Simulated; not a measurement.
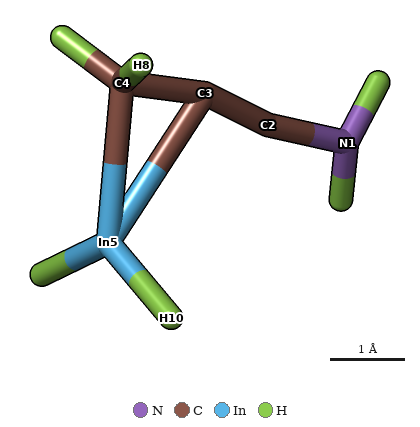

*The structure as given in the input (stick view, seen at a tilt; atoms are numbered from 1 in the order of the input). Sticks mark near contacts.*

Bond lengths as drawn: C–C 1.22 to 1.43 Å, C–H 1.09 Å, C–In 2.21 to 2.46 Å, C–N 1.34 Å, H–In 1.72 Å and H–N 1.01 Å.

## Molecular dynamics of C3H6InN (part 1 of 2)

C3H6InN, computed with RKS r2SCAN/def2-SVP.

The geometry comes from this level: PBE0-D4/def2-TZVP. Figures and captions count atoms from 1; the log counts them from 0 in places.

**The program's output**
```
Functional definition: r2SCAN
  name "r2SCAN"
  cite "Furness, Kaplan, Ning, Perdew & Sun, J. Phys. Chem. Lett. 11, 8208 (2020) doi:10.1021/acs.jpclett.0c02405"
  cite "Furness, Kaplan, Ning, Perdew & Sun, J. Phys. Chem. Lett. 11, 9248 (2020) doi:10.1021/acs.jpclett.0c03077"
  parent r2scan
  parameter k0 = 0.174
  parameter k1 = 0.065
  parameter a1 = 4.9479
  exchange = r2scan_x(k0 = k0, k1 = k1, a1 = a1)
  correlation = r2scan_c
1310 factors; their error is unknown
mean field evaluation 1: about -9854.8991 eV, gradient 6.3e1 eV
mean field evaluation 2: about -9834.2969 eV, gradient 9.8e1 eV
mean field evaluation 4: about -9864.8882 eV, gradient 1.2e1 eV
mean field evaluation 8: about -9865.2486 eV, gradient 1.7e-1 eV
mean field evaluation 16: about -9865.2166 eV, gradient 1.7e-3 eV
mean field -9865.21658429 eV, -362.5400225886 hartree, gradient 3.9e-5 eV, S^2 0.000000; 0 other end points of the search recorded, 0 dependent functions left out
the calculation of the forces begins
reference -9865.21659962 eV, -362.5400231521 hartree; 26, 26 occupied and 86, 86 virtual orbitals, 1310 factors
md step     0: t =     0.00 fs  T =   300.0 K  F+E_penalty+E_count = -9865.21658429 eV  E_kin = 0.349002 eV  conserved = -9864.86758229 eV  (29 SCF iters)
these checks for a lower state are left out or cut short: starts, cluster_reference, orbital_swaps, neighbouring_geometries, increment
1310 factors; their error is unknown
mean field -9865.19502649 eV, -362.5392303543 hartree, gradient 1.0e-5 eV, S^2 0.000000; 0 other end points of the search recorded, 0 dependent functions left out
the calculation of the forces begins
reference -9865.19504181 eV, -362.5392309170 hartree; 26, 26 occupied and 86, 86 virtual orbitals, 1310 factors
md step     1: t =     1.00 fs  T =   283.7 K  F+E_penalty+E_count = -9865.19502649 eV  E_kin = 0.330068 eV  conserved = -9864.86495821 eV  (31 SCF iters)
[... from here on the SCF iterations and repeated set-up lines of each step are left out, up to the last step ...]
md step     2: t =     2.00 fs  T =   256.0 K  F+E_penalty+E_count = -9865.15963921 eV  E_kin = 0.297803 eV  conserved = -9864.86183597 eV  (31 SCF iters)
md step     3: t =     3.00 fs  T =   250.4 K  F+E_penalty+E_count = -9865.15444814 eV  E_kin = 0.291251 eV  conserved = -9864.86319752 eV  (31 SCF iters)
md step     4: t =     4.00 fs  T =   255.3 K  F+E_penalty+E_count = -9865.16243409 eV  E_kin = 0.296943 eV  conserved = -9864.86549067 eV  (31 SCF iters)
md step     5: t =     5.00 fs  T =   243.8 K  F+E_penalty+E_count = -9865.14919573 eV  E_kin = 0.283630 eV  conserved = -9864.86556622 eV  (31 SCF iters)
md step     6: t =     6.00 fs  T =   214.8 K  F+E_penalty+E_count = -9865.11325037 eV  E_kin = 0.249915 eV  conserved = -9864.86333544 eV  (31 SCF iters)
md step     7: t =     7.00 fs  T =   194.9 K  F+E_penalty+E_count = -9865.08825510 eV  E_kin = 0.226729 eV  conserved = -9864.86152583 eV  (31 SCF iters)
md step     8: t =     8.00 fs  T =   202.1 K  F+E_penalty+E_count = -9865.09886837 eV  E_kin = 0.235161 eV  conserved = -9864.86370697 eV  (31 SCF iters)
md step     9: t =     9.00 fs  T =   213.2 K  F+E_penalty+E_count = -9865.11446287 eV  E_kin = 0.248000 eV  conserved = -9864.86646328 eV  (31 SCF iters)
md step    10: t =    10.00 fs  T =   199.8 K  F+E_penalty+E_count = -9865.09739011 eV  E_kin = 0.232468 eV  conserved = -9864.86492216 eV  (31 SCF iters)
md step    11: t =    11.00 fs  T =   177.4 K  F+E_penalty+E_count = -9865.06872166 eV  E_kin = 0.206409 eV  conserved = -9864.86231297 eV  (32 SCF iters)
md step    12: t =    12.00 fs  T =   173.0 K  F+E_penalty+E_count = -9865.06456167 eV  E_kin = 0.201314 eV  conserved = -9864.86324792 eV  (32 SCF iters)
md step    13: t =    13.00 fs  T =   178.8 K  F+E_penalty+E_count = -9865.07310125 eV  E_kin = 0.207949 eV  conserved = -9864.86515216 eV  (32 SCF iters)
md step    14: t =    14.00 fs  T =   172.3 K  F+E_penalty+E_count = -9865.06563471 eV  E_kin = 0.200435 eV  conserved = -9864.86519951 eV  (32 SCF iters)
md step    15: t =    15.00 fs  T =   152.6 K  F+E_penalty+E_count = -9865.04083518 eV  E_kin = 0.177497 eV  conserved = -9864.86333852 eV  (32 SCF iters)
md step    16: t =    16.00 fs  T =   140.8 K  F+E_penalty+E_count = -9865.02597864 eV  E_kin = 0.163809 eV  conserved = -9864.86216966 eV  (32 SCF iters)
md step    17: t =    17.00 fs  T =   147.4 K  F+E_penalty+E_count = -9865.03595614 eV  E_kin = 0.171425 eV  conserved = -9864.86453126 eV  (32 SCF iters)
md step    18: t =    18.00 fs  T =   147.2 K  F+E_penalty+E_count = -9865.03782543 eV  E_kin = 0.171239 eV  conserved = -9864.86658622 eV  (32 SCF iters)
md step    19: t =    19.00 fs  T =   121.0 K  F+E_penalty+E_count = -9865.00481289 eV  E_kin = 0.140768 eV  conserved = -9864.86404468 eV  (32 SCF iters)
md step    20: t =    20.00 fs  T =    95.9 K  F+E_penalty+E_count = -9864.97287672 eV  E_kin = 0.111569 eV  conserved = -9864.86130724 eV  (32 SCF iters)
md step    21: t =    21.00 fs  T =   100.3 K  F+E_penalty+E_count = -9864.97992379 eV  E_kin = 0.116639 eV  conserved = -9864.86328466 eV  (32 SCF iters)
md step    22: t =    22.00 fs  T =   115.5 K  F+E_penalty+E_count = -9865.00000804 eV  E_kin = 0.134358 eV  conserved = -9864.86565053 eV  (32 SCF iters)
md step    23: t =    23.00 fs  T =   114.2 K  F+E_penalty+E_count = -9864.99783302 eV  E_kin = 0.132865 eV  conserved = -9864.86496844 eV  (32 SCF iters)
md step    24: t =    24.00 fs  T =   102.4 K  F+E_penalty+E_count = -9864.98179551 eV  E_kin = 0.119129 eV  conserved = -9864.86266691 eV  (32 SCF iters)
md step    25: t =    25.00 fs  T =   107.0 K  F+E_penalty+E_count = -9864.98619538 eV  E_kin = 0.124471 eV  conserved = -9864.86172422 eV  (32 SCF iters)
md step    26: t =    26.00 fs  T =   136.4 K  F+E_penalty+E_count = -9865.02314642 eV  E_kin = 0.158686 eV  conserved = -9864.86446056 eV  (32 SCF iters)
md step    27: t =    27.00 fs  T =   159.6 K  F+E_penalty+E_count = -9865.05282838 eV  E_kin = 0.185631 eV  conserved = -9864.86719725 eV  (32 SCF iters)
md step    28: t =    28.00 fs  T =   148.6 K  F+E_penalty+E_count = -9865.03786560 eV  E_kin = 0.172909 eV  conserved = -9864.86495666 eV  (31 SCF iters)
md step    29: t =    29.00 fs  T =   129.3 K  F+E_penalty+E_count = -9865.01140667 eV  E_kin = 0.150476 eV  conserved = -9864.86093095 eV  (31 SCF iters)
these checks for a lower state are left out or cut short: starts, cluster_reference, orbital_swaps, neighbouring_geometries, increment
1310 factors; their error is unknown
mean field -9865.02921908 eV, -362.5331370443 hartree, gradient 1.5e-5 eV, S^2 0.000000; 0 other end points of the search recorded, 0 dependent functions left out
the calculation of the forces begins
reference -9865.02923446 eV, -362.5331376095 hartree; 26, 26 occupied and 86, 86 virtual orbitals, 1310 factors
1310 factors; their error is unknown
mean field evaluation 256: about -9824.2849 eV, gradient 1.1e2 eV
mean field -9865.02921908 eV, -362.5331370443 hartree, gradient 1.7e-5 eV, S^2 0.000000; 1 other end points of the search recorded, 0 dependent functions left out
the calculation of the forces begins
reference -9865.02923446 eV, -362.5331376095 hartree; 26, 26 occupied and 86, 86 virtual orbitals, 1310 factors
md step    30: t =    30.00 fs  T =   143.5 K  F+E_penalty+E_count = -9865.02921908 eV  E_kin = 0.166904 eV  conserved = -9864.86231472 eV  (32 SCF iters)
```

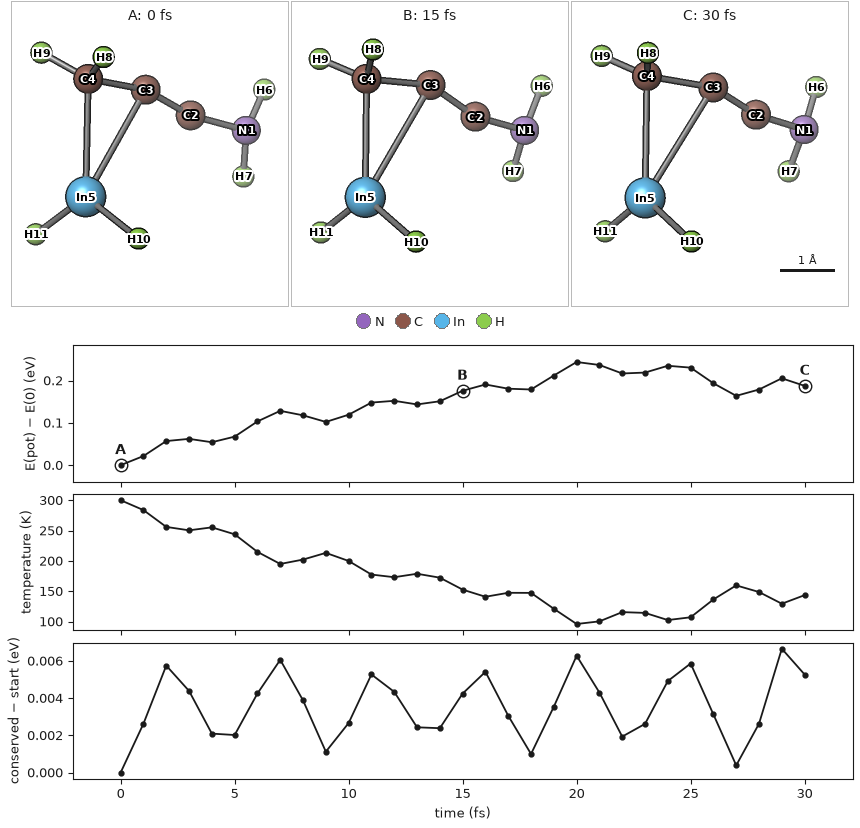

*Frames of the molecular dynamics (ball-and-stick, seen at a tilt) above the curves, on which the letters mark them.*

The trajectory kept here has 31 frames over 30 fs. The temperature starts at 300 K, ranges from 96 to 300 K and averages 129 K over the second half. The potential energy ends 0.187 eV above its first value. The conserved quantity stays within 0.0067 eV. After an unweighted best fit of the last frame on the first, the root-mean-square displacement is 0.20 Å, and H7 has moved furthest (0.32 Å).

```
Total energy: -9865.02923446 eV, -362.5331376095 hartree
Atom 0 at    -0.891739     2.123367     0.870471 Å, force     0.487927    -0.204012    -1.928061 eV/Å
Atom 1 at    -0.289648     0.907144     0.726589 Å, force    -1.116353     1.149666    -0.166757 eV/Å
Atom 2 at     0.125546    -0.245187     0.841785 Å, force     0.217903    -1.003357    -0.233519 eV/Å
Atom 3 at     0.342008    -1.626526     0.511582 Å, force    -0.605509     0.181515    -0.804359 eV/Å
Atom 4 at     0.656678    -0.791330    -1.592879 Å, force    -0.176661     0.005136     0.466292 eV/Å
Atom 5 at    -1.411886     2.191357     1.710405 Å, force    -0.705713     0.185069     1.205007 eV/Å
Atom 6 at    -1.493238     2.398881     0.058963 Å, force     0.832168    -0.291267     0.856402 eV/Å
Atom 7 at     1.221817    -2.116069     0.882420 Å, force     0.723357    -0.321587     0.457910 eV/Å
Atom 8 at    -0.554787    -2.288406     0.534648 Å, force     0.349554     0.360475     0.113025 eV/Å
Atom 9 at     2.201683    -0.156101    -2.031126 Å, force    -0.090412    -0.082467     0.052285 eV/Å
Atom 10 at    -0.861790    -0.696248    -2.419740 Å, force     0.083739     0.020829    -0.018225 eV/Å
Dipole moment:    -0.384414     0.087649     0.021400 e Å
```

**Trajectory as extended XYZ (Å, eV, eV/Å), 19 of the 31 frames kept, from step=0 to step=30**
```
11
Properties=species:S:1:pos:R:3:forces:R:3 step=0 time_fs=0.0 energy=-9865.21658 temperature=300.0
N    -0.7787    2.1320    0.8660    0.2542  -0.0955  -0.0055
C    -0.3954    0.8575    0.6751   -0.4296   1.4030  -0.1387
C    -0.0219   -0.3034    0.7487    0.4108  -1.3441   0.1844
C     0.4689   -1.6176    0.4677   -0.0506   0.1477  -0.0152
In    0.6475   -0.7854   -1.5733    0.0534  -0.0077  -0.2254
H    -1.2787    2.3142    1.7239   -0.1797   0.0906   0.3006
H    -1.1917    2.5950    0.0722   -0.1519   0.1889  -0.2579
H     1.4288   -1.8576    0.9207    0.3426  -0.1190   0.1497
H    -0.2558   -2.4207    0.5826   -0.2381  -0.3198   0.0366
H     2.1411   -0.0255   -1.9388    0.0584   0.0473  -0.0007
H    -0.7642   -0.8885   -2.5446   -0.0695   0.0087  -0.0280
11
Properties=species:S:1:pos:R:3:forces:R:3 step=2 time_fs=2.0 energy=-9865.15964 temperature=256.0
N    -0.7903    2.1287    0.8640    0.1572   0.5764  -1.9577
C    -0.3771    0.8673    0.6801   -0.2299   0.4850  -0.3001
C    -0.0162   -0.3052    0.7669    0.2137  -0.2992   0.0310
C     0.4594   -1.6122    0.4597    1.0565  -0.2078   0.5620
In    0.6482   -0.7861   -1.5747    0.0034   0.0147  -0.1973
H    -1.2675    2.2715    1.7154   -0.8020   0.4265   1.2566
H    -1.2454    2.6064    0.0524    0.5373  -0.6084   0.9743
H     1.4238   -1.9011    0.9537   -0.5200   0.1897  -0.3556
H    -0.2834   -2.3851    0.5792   -0.4580  -0.6435   0.0205
H     2.1373   -0.0310   -1.9483    0.1038   0.0604  -0.0098
H    -0.7726   -0.8747   -2.5362   -0.0619   0.0061  -0.0240
11
Properties=species:S:1:pos:R:3:forces:R:3 step=3 time_fs=3.0 energy=-9865.15445 temperature=250.4
N    -0.7959    2.1275    0.8611   -0.1781   0.7936  -1.3854
C    -0.3683    0.8730    0.6822   -0.0963  -0.1115  -0.3694
C    -0.0131   -0.3067    0.7760    0.0825   0.3382  -0.0460
C     0.4558   -1.6096    0.4563    1.0723  -0.6330   0.7817
In    0.6485   -0.7865   -1.5754   -0.0187   0.0372  -0.1943
H    -1.2727    2.2558    1.7282   -0.5453   0.3981   0.7378
H    -1.2658    2.6049    0.0543    0.5984  -0.6798   1.0324
H     1.4156   -1.9208    0.9662   -0.7057   0.2855  -0.4977
H    -0.3037   -2.3763    0.5779   -0.2721  -0.4904  -0.0335
H     2.1368   -0.0329   -1.9531    0.1095   0.0579  -0.0106
H    -0.7777   -0.8677   -2.5323   -0.0465   0.0044  -0.0150
11
Properties=species:S:1:pos:R:3:forces:R:3 step=5 time_fs=5.0 energy=-9865.14920 temperature=243.8
N    -0.8077    2.1268    0.8534   -0.4636   0.5260   1.4087
C    -0.3508    0.8836    0.6856    0.0566  -1.0212  -0.4433
C    -0.0067   -0.3084    0.7941   -0.0914   1.3170  -0.2042
C     0.4508   -1.6064    0.4514    0.1927  -1.3681   0.8941
In    0.6492   -0.7872   -1.5768   -0.0462   0.0933  -0.1938
H    -1.2943    2.2351    1.7667    0.2998   0.2490  -0.8839
H    -1.2911    2.5838    0.0844    0.0539  -0.1528   0.0133
H     1.3793   -1.9519    0.9767   -0.4269   0.2563  -0.4254
H    -0.3491   -2.3700    0.5736    0.3417   0.0643  -0.1726
H     2.1389   -0.0350   -1.9631    0.0841   0.0354  -0.0037
H    -0.7890   -0.8536   -2.5249   -0.0007   0.0007   0.0106
11
Properties=species:S:1:pos:R:3:forces:R:3 step=7 time_fs=7.0 energy=-9865.08826 temperature=194.9
N    -0.8206    2.1274    0.8494    0.2159  -0.2120   2.9535
C    -0.3332    0.8912    0.6875   -0.0640  -1.1420  -0.4131
C    -0.0006   -0.3061    0.8116   -0.0409   1.4768  -0.3776
C     0.4464   -1.6074    0.4494   -1.0217  -1.2421   0.5394
In    0.6499   -0.7879   -1.5783   -0.0396   0.1452  -0.1721
H    -1.3063    2.2242    1.7750    0.4695   0.2147  -1.1639
H    -1.3151    2.5575    0.1141   -0.6759   0.4909  -1.2207
H     1.3283   -1.9738    0.9720    0.4701  -0.0477   0.0419
H    -0.3824   -2.3621    0.5630    0.6180   0.3200  -0.2318
H     2.1441   -0.0359   -1.9733    0.0231  -0.0025   0.0111
H    -0.8004   -0.8395   -2.5171    0.0455  -0.0013   0.0334
11
Properties=species:S:1:pos:R:3:forces:R:3 step=8 time_fs=8.0 energy=-9865.09887 temperature=202.1
N    -0.8269    2.1277    0.8503    0.4109  -0.2129   2.2157
C    -0.3245    0.8936    0.6880   -0.2261  -0.8994  -0.3637
C     0.0024   -0.3031    0.8199    0.0681   1.2191  -0.4665
C     0.4432   -1.6095    0.4491   -1.3515  -0.8826   0.3332
In    0.6502   -0.7882   -1.5791   -0.0228   0.1649  -0.1472
H    -1.3055    2.2218    1.7620    0.2178   0.2376  -0.6302
H    -1.3356    2.5503    0.1135   -0.5244   0.3463  -1.0461
H     1.3073   -1.9847    0.9689    0.8549  -0.1970   0.2607
H    -0.3904   -2.3538    0.5544    0.5235   0.2480  -0.2144
H     2.1472   -0.0362   -1.9782   -0.0118  -0.0229   0.0191
H    -0.8056   -0.8324   -2.5127    0.0614  -0.0012   0.0393
```

Run time: the run behind this (11 atoms in its input) took 74 s on 4 threads of Arm Neoverse V1. Launch command: `dft run in.yaml --threads 4 --pin off --events-out ev --progress --plain --max-ram 10444MiB`. The host was shared, so the time is rough. The program was a development build.
